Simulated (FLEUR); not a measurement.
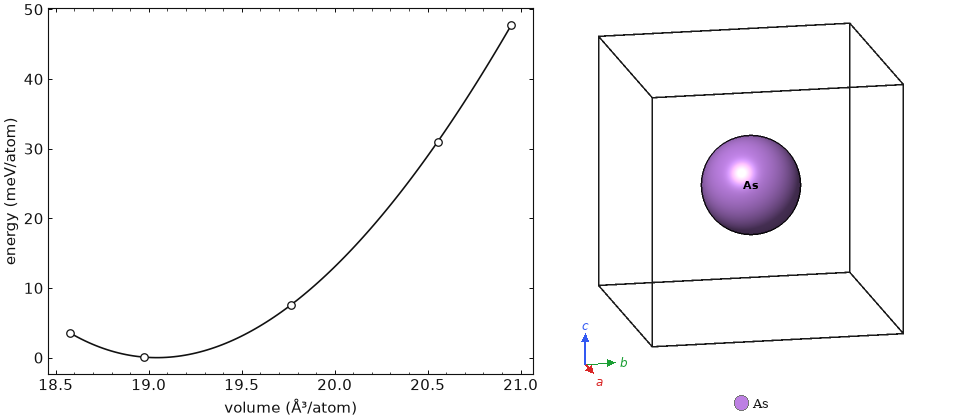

**Figure.** Energy against volume for As, space group Pm-3m (No. 221). The conventional cell is drawn beside the plot.

A third-order Birch–Murnaghan fit gives V0 = 19.04 Å³/atom, B0 = 94.9 GPa and B′ = 4.3. The energy is 3.53 meV/atom at volume 18.58 Å³/atom and 47.78 meV/atom at 20.95 Å³/atom; the lowest computed point is at volume 18.97 Å³/atom (0.08 meV/atom), and no other minimum shows.

Method: all-electron LAPW DFT, no spin polarisation; energies at scaled volumes of the given cell, shape and fractions fixed, counted from the fit's minimum, third-order Birch-Murnaghan fit (FLEUR MaX-R8.1 (later development tree)). Level: LDA.

k mesh 10×10×10; occupations Fermi–Dirac; smearing width 0.05 eV; potentials all electron; program settings basis FLAPW, kmax 4.22 1/bohr.

Cell as given: a = 2.704 Å, b = 2.704 Å, c = 2.704 Å, α = 90.00°, β = 90.00°, γ = 90.00°; 1 atom.
